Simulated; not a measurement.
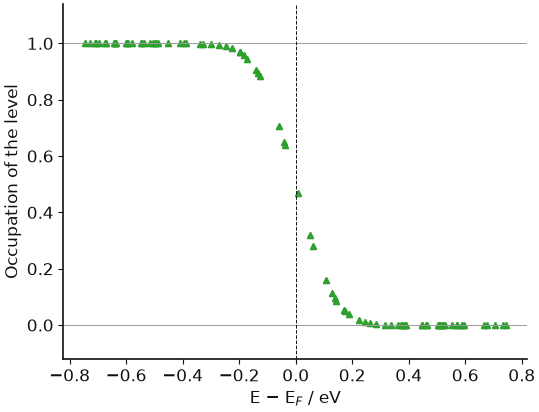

Occupations of the one-electron levels of the k mesh against their energy, from a run on YV$_{6}$Sn$_{6}$, space group P6/mmm (No. 191), 13 atoms in the cell, with the program.

Which smearing scheme was used (Fermi-Dirac, Gaussian, Methfessel-Paxton or cold), and about what width?

Gaussian smearing with a width of 0.15 eV. The occupations stay between 0 and 1 and die off fast, as an error function; the slope at the Fermi level is 1/(√π × width).

Run time: the run behind this (13 atoms in its input) needed 33 min of wall time on one thread of Arm Neoverse V1. The host was shared, and the program was a development build.
